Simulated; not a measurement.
**Charge state 0 of Nb_Mg in MgF2 (P4_2/mnm)**

Aim: the structure, spin and electronic states of Nb_Mg in MgF2 (P4_2/mnm) with charge 0. The model is a cell of 72 host atoms with 1 Mg taken out and 1 Nb put in.

Calculated with an electronic-structure code; plane-wave PAW DFT, PBEsol; relaxation and single points of a defect supercell.

### Step 1. Starting point

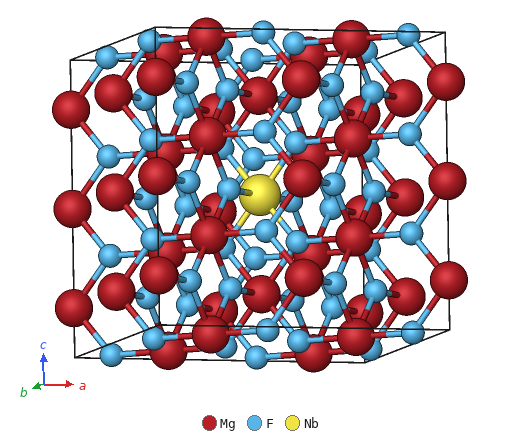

The cell as given, slightly off an axis (magnesium red, fluorine blue, niobium yellow). Some periodic images of atoms are drawn too.

The cell holds 72 atoms: 23 Mg, 48 F and 1 Nb. Cell: a = 9.279 Å, b = 9.279 Å, c = 9.191 Å, α = 90.0°, β = 90.0°, γ = 90.0°. It derives from MgF2 (space group P4_2/mnm). Nearest the centre at fractional (0.500, 0.500, 0.667): Nb68 at 0.00 Å, F15 at 1.99 Å, F71 at 1.99 Å, F28 at 2.00 Å, F54 at 2.00 Å, F34 at 2.00 Å, F48 at 2.00 Å, Mg62 at 3.06 Å.

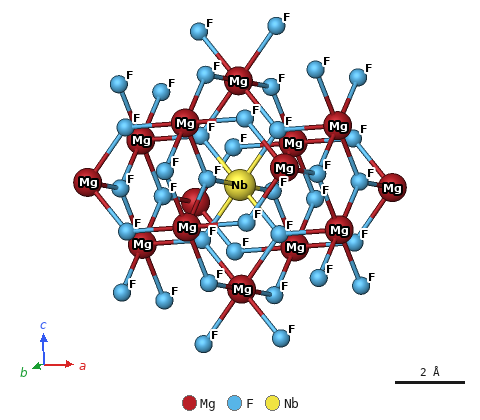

The atoms within 5 Å of the centre.

Known beforehand: the electronic dielectric constant, (2.03, 2.03, 2.06), and the static one, (5.73, 5.73, 4.84), from a response run on this crystal (DFPT, PBEsol) at that run's own cell.

The cell's shortest repeat is 9.2 Å.

Spin is on, and the cell's moment is fixed at 3 μB.

### Step 2. Relaxing the atoms, PBEsol

Random displacements of about 0.05 Å break the site symmetry at the start, so that the relaxation can reach a distorted minimum if there is one. Forces are taken at one point at (¼, ¼, ¼). The moment is locked at 3 μB to get this spin state; other moments, where tried, are runs of their own.

q0_M3.relax/input.yaml

```yaml
crystal:
  lattice:
    - [9.27873723, 0.0, 0.0]
    - [0.0, 9.27873723, 0.0]
    - [0.0, 0.0, 9.19092355]
  atoms:
    - { symbol: Mg, position: [0.25, 0.25, 0.16666667] }
    - { symbol: Mg, position: [0.0, 0.0, 0.0] }
    - { symbol: F, position: [0.34826869, 0.34826869, 0.0] }
    - { symbol: F, position: [0.40173131, 0.09826869, 0.16666667] }
    - { symbol: F, position: [0.15173131, 0.15173131, 0.0] }
    - { symbol: F, position: [0.09826869, 0.40173131, 0.16666667] }
    - { symbol: Mg, position: [0.25, 0.25, 0.5] }
    - { symbol: Mg, position: [0.0, 0.0, 0.33333333] }
    - { symbol: F, position: [0.34826869, 0.34826869, 0.33333333] }
    - { symbol: F, position: [0.40173131, 0.09826869, 0.5] }
    - { symbol: F, position: [0.15173131, 0.15173131, 0.33333333] }
    - { symbol: F, position: [0.09826869, 0.40173131, 0.5] }
    - { symbol: Mg, position: [0.25, 0.25, 0.83333333] }
    - { symbol: Mg, position: [0.0, 0.0, 0.66666667] }
    - { symbol: F, position: [0.34826869, 0.34826869, 0.66666667] }
    - { symbol: F, position: [0.40173131, 0.09826869, 0.83333333] }
    - { symbol: F, position: [0.15173131, 0.15173131, 0.66666667] }
    - { symbol: F, position: [0.09826869, 0.40173131, 0.83333333] }
    - { symbol: Mg, position: [0.25, 0.75, 0.16666667] }
    - { symbol: Mg, position: [0.0, 0.5, 0.0] }
    - { symbol: F, position: [0.34826869, 0.84826869, 0.0] }
    - { symbol: F, position: [0.40173131, 0.59826869, 0.16666667] }
    - { symbol: F, position: [0.15173131, 0.65173131, 0.0] }
    - { symbol: F, position: [0.09826869, 0.90173131, 0.16666667] }
    - { symbol: Mg, position: [0.25, 0.75, 0.5] }
    - { symbol: Mg, position: [0.0, 0.5, 0.33333333] }
    - { symbol: F, position: [0.34826869, 0.84826869, 0.33333333] }
    - { symbol: F, position: [0.40173131, 0.59826869, 0.5] }
    - { symbol: F, position: [0.15173131, 0.65173131, 0.33333333] }
    - { symbol: F, position: [0.09826869, 0.90173131, 0.5] }
    - { symbol: Mg, position: [0.25, 0.75, 0.83333333] }
    - { symbol: Mg, position: [0.0, 0.5, 0.66666667] }
    - { symbol: F, position: [0.34826869, 0.84826869, 0.66666667] }
    - { symbol: F, position: [0.40173131, 0.59826869, 0.83333333] }
    - { symbol: F, position: [0.15173131, 0.65173131, 0.66666667] }
    - { symbol: F, position: [0.09826869, 0.90173131, 0.83333333] }
    - { symbol: Mg, position: [0.75, 0.25, 0.16666667] }
    - { symbol: Mg, position: [0.5, 0.0, 0.0] }
    - { symbol: F, position: [0.84826869, 0.34826869, 0.0] }
    - { symbol: F, position: [0.90173131, 0.09826869, 0.16666667] }
    - { symbol: F, position: [0.65173131, 0.15173131, 0.0] }
    - { symbol: F, position: [0.59826869, 0.40173131, 0.16666667] }
    - { symbol: Mg, position: [0.75, 0.25, 0.5] }
    - { symbol: Mg, position: [0.5, 0.0, 0.33333333] }
    - { symbol: F, position: [0.84826869, 0.34826869, 0.33333333] }
    - { symbol: F, position: [0.90173131, 0.09826869, 0.5] }
    - { symbol: F, position: [0.65173131, 0.15173131, 0.33333333] }
    - { symbol: F, position: [0.59826869, 0.40173131, 0.5] }
    - { symbol: Mg, position: [0.75, 0.25, 0.83333333] }
    - { symbol: Mg, position: [0.5, 0.0, 0.66666667] }
    - { symbol: F, position: [0.84826869, 0.34826869, 0.66666667] }
    - { symbol: F, position: [0.90173131, 0.09826869, 0.83333333] }
    - { symbol: F, position: [0.65173131, 0.15173131, 0.66666667] }
    - { symbol: F, position: [0.59826869, 0.40173131, 0.83333333] }
    - { symbol: Mg, position: [0.75, 0.75, 0.16666667] }
    - { symbol: Mg, position: [0.5, 0.5, 0.0] }
    - { symbol: F, position: [0.84826869, 0.84826869, 0.0] }
    - { symbol: F, position: [0.90173131, 0.59826869, 0.16666667] }
    - { symbol: F, position: [0.65173131, 0.65173131, 0.0] }
    - { symbol: F, position: [0.59826869, 0.90173131, 0.16666667] }
    - { symbol: Mg, position: [0.75, 0.75, 0.5] }
    - { symbol: Mg, position: [0.5, 0.5, 0.33333333] }
    - { symbol: F, position: [0.84826869, 0.84826869, 0.33333333] }
    - { symbol: F, position: [0.90173131, 0.59826869, 0.5] }
    - { symbol: F, position: [0.65173131, 0.65173131, 0.33333333] }
    - { symbol: F, position: [0.59826869, 0.90173131, 0.5] }
    - { symbol: Mg, position: [0.75, 0.75, 0.83333333] }
    - { symbol: Nb, position: [0.5, 0.5, 0.66666667], spin: 3.0 }
    - { symbol: F, position: [0.84826869, 0.84826869, 0.66666667] }
    - { symbol: F, position: [0.90173131, 0.59826869, 0.83333333] }
    - { symbol: F, position: [0.65173131, 0.65173131, 0.66666667] }
    - { symbol: F, position: [0.59826869, 0.90173131, 0.83333333] }
  host:
    repeats: [2, 2, 3]
    atoms:
      - { symbol: Mg, position: [0.5, 0.5, 0.5] }
      - { symbol: Mg, position: [0.0, 0.0, 0.0] }
      - { symbol: F, position: [0.69653738, 0.69653738, 0.0] }
      - { symbol: F, position: [0.80346262, 0.19653738, 0.5] }
      - { symbol: F, position: [0.30346262, 0.30346262, 0.0] }
      - { symbol: F, position: [0.19653738, 0.80346262, 0.5] }
basis:
  ecutwfc: 420
  xc_grid: 2
hamiltonian:
  xc: pbesol
  pseudopotentials: { kind: paw, paw: { folder: soft_1 }, xc_functional: pbe }
kpoints:
  mp_grid: { grid: [1, 1, 1], shift: [0.25, 0.25, 0.25] }
magnetization:
  spin_polarized: true
  initial_magnetization: 3
  spin_locking: { lock_magnetization: hard }
scf:
  occupations: { method: fixed }
  max_iter: 100
output:
  forces: true
  charged_corrections:
    epsilon: [2.03, 2.03, 2.06]
    static_epsilon: [5.73, 5.73, 4.84]
    defect_position: [0.5, 0.5, 0.666667]
relax:
  f_tol: 0.02
  max_steps: 80
  random_displacement: { amplitude: 0.05, seed: 8299 }
checkpoint:
  write: "../q0_M3.relax.run"
  compress: false
  write_wavefunctions: true
  write_every: 100000
```

Started as:

```bash
> dft run input.yaml --threads 4 --pin off --max-ram 15073MiB --backend cpu --events-out ev --progress --plain --runs-dir out
```

Numbers of over 12 decimals in the logs are rounded to 6 here.

The log of the run:

```text
[... repeated set-up lines and file paths are left out, and long positions are rounded to six places ...]
Engine: dft, x86_64-unknown-linux-gnu
Pseudopotentials: kind: paw
Pseudopotential: Mg, paw, valence charge 10, recommended cutoff 420 eV (normal), soft_1/Mg.paw
Pseudopotential: F, paw, valence charge 7, recommended cutoff 420 eV (normal), soft_1/F.paw
Pseudopotential: Nb, paw, valence charge 13, recommended cutoff 420 eV (normal), soft_1/Nb.paw
Functional definition: PBEsol
  exchange = pbesol_x
  correlation = pbesol_c
Crystal: 72 atoms, lattice volume = 791.292 Å³
Basis set: ecut = 420 eV, 15483 PW (Γ), exchange–correlation on 128×128×128 points (8 copies of the dense FFT grid, shifted against one another)
Bands: 363, of which v1, the nominal top of the filled ones, is band 290 counted from 1 (289 counted from 0)
Symmetry: 1 space group operations
k-points: 1
Non-local potential: Mg, projectors of the file, l = 0: 3, l = 1: 2, l = 2: 1
Non-local potential: F, projectors of the file, l = 0: 2, l = 1: 2, l = 2: 1
Non-local potential: Nb, projectors of the file, l = 0: 3, l = 1: 2, l = 2: 2, l = 3: 1
PAW form: soft (Blöchl's): semilocal exchange-correlation on the pseudo side does not see the compensation charge
PAW frozen core: Mg, regenerated for the run's functional, and the local potential with it (the file was generated under x = pbe(κ = 0.804, μ = 0.219515), c = pbe(β = 0.066725))
PAW frozen core: F, regenerated for the run's functional, and the local potential with it (the file was generated under x = pbe(κ = 0.804, μ = 0.219515), c = pbe(β = 0.066725))
PAW frozen core: Nb, regenerated for the run's functional, and the local potential with it (the file was generated under x = pbe(κ = 0.804, μ = 0.219515), c = pbe(β = 0.066725))
PAW one-centre angular grid: Mg, 110 points (default); XC on 64 Gauss nodes
PAW one-centre angular grid: F, 110 points (default); XC on 64 Gauss nodes
PAW one-centre angular grid: Nb, 590 points (default); XC on 64 Gauss nodes
Initial density: superposition of atomic densities (chi_scale 0.1, normalization cell, long waves kept (reshape's long-wave potential 0.25 eV rms))
Starting moments: Σ|m| = 3 μB on 1 of 72 sites
Initial wavefunctions: pseudopotential atomic-orbital guess
Functional: x = pbesol(κ = 0.804, μ = 0.123457), c = pbesol(β = 0.046)
SCF iter   1: F=—  HF=-87033.625925 eV  |F-HF|=—  |Δ(HF+E_count)|=         —  Δρ=6.23e-2 (↑5.94e-2 ↓6.23e-2)  dr2=8.60e1  dr2_m=7.51e-1  M=3.000 μB ∫|m|=3.113 μB  β_m=0.30  ethr=3.10e-3  ⟨swp⟩=4.5  Hψ=2307  notcnv=0  defer=138
preconditioner: auto → Resta (q_TF=auto, 2.590 Å⁻¹)  ε∞=3.1  [insulator: Δε(μ)=3.211 eV  Ē_g=18.101 eV  n_scr=250 (ndim 8)  ℏωp=26.0 eV  f_vac=0.003  ε∞_Penn≈3.1]
spin=Collinear: Resta preconditioning applied to the charge; magnetization (m = ρ↑ − ρ↓) channel mixes plain (no charge-response kernel on spin).
SCF iter   2: F=—  HF=-87014.113487 eV  |F-HF|=—  |Δ(HF+E_count)|=    1.95e1  Δρ=3.57e-2 (↑3.43e-2 ↓3.57e-2)  dr2=3.07e1  dr2_m=4.88e-1  M=3.000 μB ∫|m|=3.056 μB  β_m=0.48  ethr=3.10e-3  ⟨swp⟩=2.5  Hψ=1323  notcnv=0  defer=139
SCF iter   3: F=—  HF=-87006.310377 eV  |F-HF|=—  |Δ(HF+E_count)|=    7.80e0  Δρ=1.79e-2 (↑1.79e-2 ↓1.13e-2)  dr2=6.61e0  dr2_m=5.57e-1  M=3.000 μB ∫|m|=3.057 μB  β_m=0.62  ethr=3.10e-3  ⟨swp⟩=3.5  Hψ=1623  notcnv=0  defer=141
SCF iter   4: F=—  HF=-87006.243797 eV  |F-HF|=—  |Δ(HF+E_count)|=   6.66e-2  Δρ=1.08e-2 (↑1.08e-2 ↓5.66e-3)  dr2=3.29e0  dr2_m=1.32e-1  M=3.000 μB ∫|m|=3.100 μB  β_m=0.62  ethr=1.14e-3  ⟨swp⟩=3.0  Hψ=1182  notcnv=0  defer=139
SCF iter   5: F=—  HF=-87005.616818 eV  |F-HF|=—  |Δ(HF+E_count)|=   6.27e-1  Δρ=7.09e-3 (↑7.09e-3 ↓1.83e-3)  dr2=9.80e-1  dr2_m=8.82e-2  M=3.000 μB ∫|m|=3.096 μB  β_m=0.80  ethr=5.68e-4  ⟨swp⟩=2.5  Hψ=1032  notcnv=0  defer=140
SCF iter   6: F=—  HF=-87005.453883 eV  |F-HF|=—  |Δ(HF+E_count)|=   1.63e-1  Δρ=3.57e-3 (↑3.57e-3 ↓9.41e-4)  dr2=2.54e-1  dr2_m=2.24e-2  M=3.000 μB ∫|m|=3.067 μB  β_m=0.86  ethr=1.69e-4  ⟨swp⟩=2.5  Hψ=1177  notcnv=0  defer=143
SCF iter   7: F=—  HF=-87005.424476 eV  |F-HF|=—  |Δ(HF+E_count)|=   2.94e-2  Δρ=1.11e-2 (↑1.11e-2 ↓8.02e-4)  dr2=2.43e0  dr2_m=2.22e-1  M=3.000 μB ∫|m|=3.052 μB  β_m=0.67  ethr=4.39e-5  ⟨swp⟩=3.0  Hψ=1153  notcnv=0  defer=143  recentre
SCF iter   8: F=—  HF=-87005.462935 eV  |F-HF|=—  |Δ(HF+E_count)|=   3.85e-2  Δρ=3.54e-3 (↑3.54e-3 ↓1.96e-4)  dr2=2.57e-1  dr2_m=2.29e-2  M=3.000 μB ∫|m|=3.069 μB  β_m=0.64  ethr=4.39e-5  ⟨swp⟩=3.0  Hψ=1131  notcnv=0  defer=143
SCF iter   9: F=—  HF=-87005.435447 eV  |F-HF|=—  |Δ(HF+E_count)|=   2.75e-2  Δρ=2.71e-3 (↑2.71e-3 ↓8.04e-5)  dr2=1.44e-1  dr2_m=1.32e-2  M=3.000 μB ∫|m|=3.059 μB  β_m=0.55  ethr=4.39e-5  ⟨swp⟩=2.0  Hψ=782  notcnv=0  defer=143
SCF iter  10: F=—  HF=-87005.425210 eV  |F-HF|=—  |Δ(HF+E_count)|=   1.02e-2  Δρ=2.27e-3 (↑2.27e-3 ↓6.60e-5)  dr2=9.65e-2  dr2_m=9.22e-3  M=3.000 μB ∫|m|=3.055 μB  β_m=0.26  ethr=2.49e-5  ⟨swp⟩=2.0  Hψ=597  notcnv=0  defer=143
SCF iter  11: F=—  HF=-87005.424040 eV  |F-HF|=—  |Δ(HF+E_count)|=   1.17e-3  Δρ=1.17e-2 (↑1.17e-2 ↓9.98e-5)  dr2=2.60e0  dr2_m=2.48e-1  M=3.000 μB ∫|m|=3.054 μB  β_m=0.41  ethr=1.67e-5  ⟨swp⟩=3.0  Hψ=1131  notcnv=0  defer=143  recentre
[...]
SCF iter  51: F=-87005.415597 eV  HF=-87005.415612 eV  |F-HF|=1.49e-5  |Δ(HF+E_count)|=   2.18e-5  Δρ=3.81e-5 (↑3.81e-5 ↓2.65e-6)  dr2=1.94e-5  dr2_m=2.59e-6  M=3.000 μB ∫|m|=3.044 μB  β_m=0.54  ethr=5.50e-9  ⟨swp⟩=2.0  Hψ=982  notcnv=0  defer=143
SCF iter  52: F=-87005.415611 eV  HF=-87005.415612 eV  |F-HF|=7.40e-7  |Δ(HF+E_count)|=   9.71e-8  Δρ=7.23e-6 (↑7.23e-6 ↓1.54e-6)  dr2=9.59e-7  dr2_m=9.70e-8  M=3.000 μB ∫|m|=3.044 μB  ethr=1.73e-9  ⟨swp⟩=2.0  Hψ=1464  notcnv=0
at 10 of the mixer's solves, the last at iteration 43, it left a direction of its history that read negative out of its fit and stepped the other way along it
SCF 1 converged in 52 iterations: F = -87005.415611 eV  dr2 = 9.59e-7
  greatest PAW one-centre occupation: 1.000 electrons in one spin orbital (limit 2), on the Mg atom at site 1 (counted from 0), in its partial waves of l = 0
relax step   1: F+E_penalty+E_count = -87005.41561089 eV  Δ(F+E_penalty+E_count) = +0.000e0 eV  max|allowed force component| = 3.575e0 eV/Å  Δτ_max = 0.0000 Å  (52 SCF iters, dr2 threshold 1.00e-5 eV, accepted)
[...]
relax step   2: F+E_penalty+E_count = -87007.69310621 eV  Δ(F+E_penalty+E_count) = -2.277e0 eV  max|allowed force component| = 1.209e0 eV/Å  Δτ_max = 0.1352 Å  (6 SCF iters, dr2 threshold 1.00e-4 eV, accepted)
relax step   3: F+E_penalty+E_count = -87008.35007399 eV  Δ(F+E_penalty+E_count) = -6.570e-1 eV  max|allowed force component| = 1.042e-1 eV/Å  Δτ_max = 0.1037 Å  (5 SCF iters, dr2 threshold 9.14e-5 eV, accepted)
relax step   4: F+E_penalty+E_count = -87008.35686563 eV  Δ(F+E_penalty+E_count) = -6.792e-3 eV  max|allowed force component| = 2.049e-2 eV/Å  Δτ_max = 0.0096 Å  (5 SCF iters, dr2 threshold 6.78e-7 eV, accepted)
[...]
relax step   5: F+E_penalty+E_count = -87008.35789572 eV  Δ(F+E_penalty+E_count) = -1.030e-3 eV  max|allowed force component| = 2.173e-3 eV/Å  Δτ_max = 0.0191 Å  (6 SCF iters, accepted)
NSCF: frozen V_eff on 1 k-points
the band table was solved once a step of the walk had ended and its energy, with any forces and stress, was formed, with the checks that follow a solve (3015 applications of the Hamiltonian). They found nothing against the state; [...]
SCF converged after 6 iterations
Stability checked in part: among states of this total moment the steps that led to this state did not find it unstable. No probe was made; neither looks for a lower state of another moment (fixed_total_moment; see scf.lower_state_search)
Magnetization: 3.0000 μB (291.0000 up, 288.0000 down)
Absolute magnetization: 3.0795 μB (∫|ρ↑−ρ↓|, with the PAW one-centre terms)
Spin contamination: 0.0049 ħ² per cell (⟨S²⟩ above its minimum at these occupations)
Per-site moments (μB) at R_I (Å): [(1.743818315661146e-5, 0.820292), (4.40209948445929e-6, 0.815667), (0.000166351, 0.821675), [... 69 left out ...]
Free energy (F): -87008.357896 eV
Harris-Foulkes:  -87008.357896 eV  (|F-HF|=1.11e-8)
Internal energy: -87008.357896 eV  (E = F + TS)
E sigma→0 (E₀):  -87008.357896 eV
Fermi energy:    8.666407 (↑ 8.666407, ↓ 2.350099) eV
--- Per-component energies (eV) ---
  E_band       = -9616.204329
  E_kinetic    = 11556.362755
  E_local      = -65452.735064  (includes V_loc(G=0)·N_el)
  E_nonlocal   = 8796.374121
  E_hartree    = 22900.379517
  E_xc         = -4445.183010
  E_vxc        = -5729.119851  (∫ρ·V_xc dr)
  E_paw        = -19212.530308  (= ΣΔE_a)
  E_vpaw       = -4587.877395  (= ΣTr[D̂ρ^β])
  E_aug_tail   = 0.029482  (compensation charges beyond the density's cutoff)
  E_ewald      = -41154.635179
  E_core_change = 3.579791  (= ΣΔE_core)
  E_smearing   = -0.000000  (= −TS)
  E_closure    = 0.000000  (closes the sum)
  Σ components = -87008.357896   (vs F -87008.357896, Δ=0.00e0)
--- Forces (eV/Å), atoms counted from 1 ---
  atom   1  Mg     0.00094457     0.00047593     0.00050054
  atom   2  Mg    -0.00137399     0.00020640     0.00014091
  [... 12 atoms left out ...]
  atom  15  F      0.00160472     0.00115353     0.00126748
  [... 12 atoms left out ...]
  atom  28  F      0.00128110     0.00217239     0.00075083
  [... 5 atoms left out ...]
  atom  34  F     -0.00037158     0.00000408    -0.00070201
  atom  35  F      0.00037574     0.00037006    -0.00033470
  [... 12 atoms left out ...]
  atom  48  F      0.00049877    -0.00057481     0.00066714
  [... 5 atoms left out ...]
  atom  54  F     -0.00118618    -0.00186368     0.00003848
  [... 1 atom left out ...]
  atom  56  Mg    -0.00028868    -0.00043132    -0.00064283
  [... 5 atoms left out ...]
  atom  62  Mg    -0.00089121    -0.00040969     0.00077092
  [... 5 atoms left out ...]
  atom  68  Nb    -0.00010067    -0.00037177     0.00019143
  [... 2 atoms left out ...]
  atom  71  F     -0.00145318    -0.00073931    -0.00137342
  [... 1 atom left out ...]
  max |Σ_I F_I| component: 2.48e-5 eV/Å
--- Band table (eV) ---
  k-point 0 ↑: bands = ["-68.0093", "-68.0089", "-67.9761", "-67.9760", [... 355 left out ...] "18.0330", "18.0465", "18.1450", "18.2019"]
  k-point 0 ↓: bands = ["-68.0092", "-68.0089", "-67.9761", "-67.9760", [... 355 left out ...] "18.0536", "18.0565", "18.1730", "18.2157"]
--- Relaxed structure (5 steps of the walk, 5 accepted, 0 SCFs on fresh bases) ---
  F+E_penalty+E_count = -87008.35789572 eV   max|allowed force component| = 2.173e-3 eV/Å
  atoms:
    - { symbol: Mg, position: [0.250869, 0.250203, 0.166773] }
    - { symbol: Mg, position: [0.000566, -9.836666748881636e-5, 0.001170] }
    [... 12 atoms left out ...]
    - { symbol: F, position: [0.337205, 0.336658, 0.666750] }
    [... 12 atoms left out ...]
    - { symbol: F, position: [0.397370, 0.602551, 0.481573] }
    [... 5 atoms left out ...]
    - { symbol: F, position: [0.397563, 0.602770, 0.852052] }
    - { symbol: F, position: [0.153014, 0.651613, 0.666859] }
    [... 12 atoms left out ...]
    - { symbol: F, position: [0.603544, 0.397027, 0.481594] }
    [... 5 atoms left out ...]
    - { symbol: F, position: [0.603719, 0.397202, 0.852026] }
    [... 1 atom left out ...]
    - { symbol: Mg, position: [0.500584, 0.499911, 0.006168] }
    [... 5 atoms left out ...]
    - { symbol: Mg, position: [0.500543, 0.499859, 0.327449] }
    [... 5 atoms left out ...]
    - { symbol: Nb, position: [0.500541, 0.499895, 0.666812] }
    [... 2 atoms left out ...]
    - { symbol: F, position: [0.663885, 0.663119, 0.666875] }
    [... 1 atom left out ...]
```

Elapsed: 2.4 min, on 4 threads of Intel Xeon 6975P-C (Granite Rapids), shared host; peak memory 3.2 GiB; 9 min of CPU time.

[end of part 1 of 2]

[Logs are printed without paths, hosts, clocks, repeated set-up lines and the standing remarks that a program may print on its own settings, such as how far it seeks lower states.]

[Hosts, paths, dates, database ids (printed as entryN), source tags and the programs' standing remarks are cut or masked in the printed files.]

[A defect's name tells the site on which it was built; relaxed atoms can leave that site.]

[For some hosts the program warned that the k-mesh of the response run may be too coarse for force constants and the static dielectric constant; such warnings are not shown here.]
